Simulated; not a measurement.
System: TaNiGe, space group Pnma (No. 62), 12 atoms in the cell.

```
Ta Ni Ge
1.0
     6.30084    0.00000    0.00000
     0.00000    3.77757    0.00000
     0.00000    0.00000    7.22221
Ta Ni Ge
4 4 4
Direct
  0.51552 0.25000 0.32401
  0.01552 0.25000 0.17599
  0.98448 0.75000 0.82401
  0.48448 0.75000 0.67599
  0.83592 0.75000 0.42663
  0.16408 0.25000 0.57337
  0.33592 0.75000 0.07337
  0.66408 0.25000 0.92663
  0.71515 0.75000 0.11412
  0.78485 0.25000 0.61412
  0.28485 0.25000 0.88588
  0.21515 0.75000 0.38588
```

DFT r2SCAN, scalar-relativistic, plane waves, PAW, no spin polarisation, 6×10×6 k mesh, 500 eV cutoff.

What does the calculation give for the electronic structure? The path is Γ–X–S–Y–Γ–Z–U–R–T–Z|X–U|Y–T|S–R.

A metal: 4 bands cross the Fermi level along this path. At Z the nearest levels lie 0.15 eV below and 0.33 eV above the Fermi level. The density of states at the Fermi level is about 6.3 per eV and cell (mean within 0.25 eV), or 0.53 per atom. By projected weight, the states within 0.3 eV of the Fermi level are Ta 5d (50 %) and Ni 3d (40 %).

The run has no spin polarisation, so a magnetic state may lie lower. The cell is at −5 GPa in this functional. Spin-orbit coupling is left out, which matters for Ta.

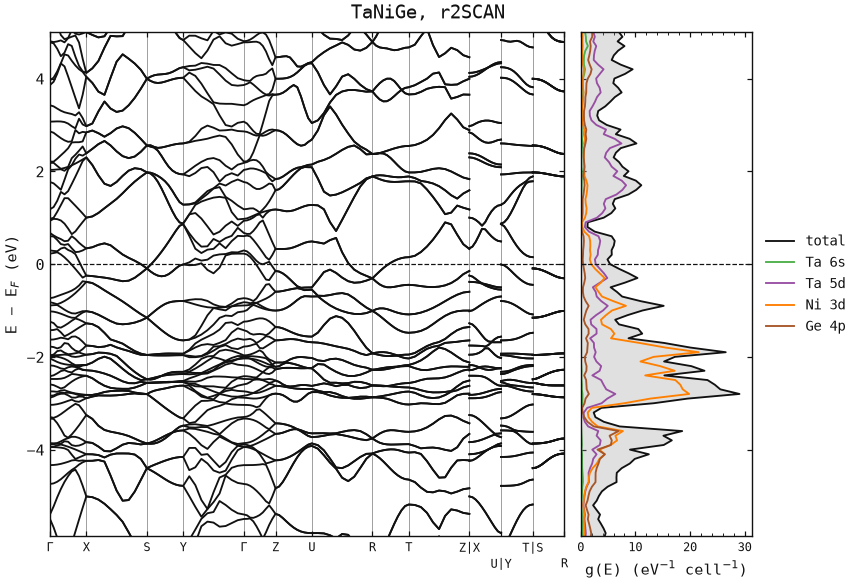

Band structure and density of states. Energies are counted from the Fermi level. The partial curves are projected on Löwdin-orthogonalised atomic shells.

Timing: the r2SCAN single point behind this (12 atoms in its input) took 94 s (wall time) on 4 threads of Intel Xeon 6975P-C (Granite Rapids), with a peak memory of 3.3 GiB. The command was `dft run input.yaml --threads 4 --pin off --max-ram 8192MiB --backend cpu --events-out ev --progress --plain --runs-dir out`. The host was shared with other jobs. The program was a development build.
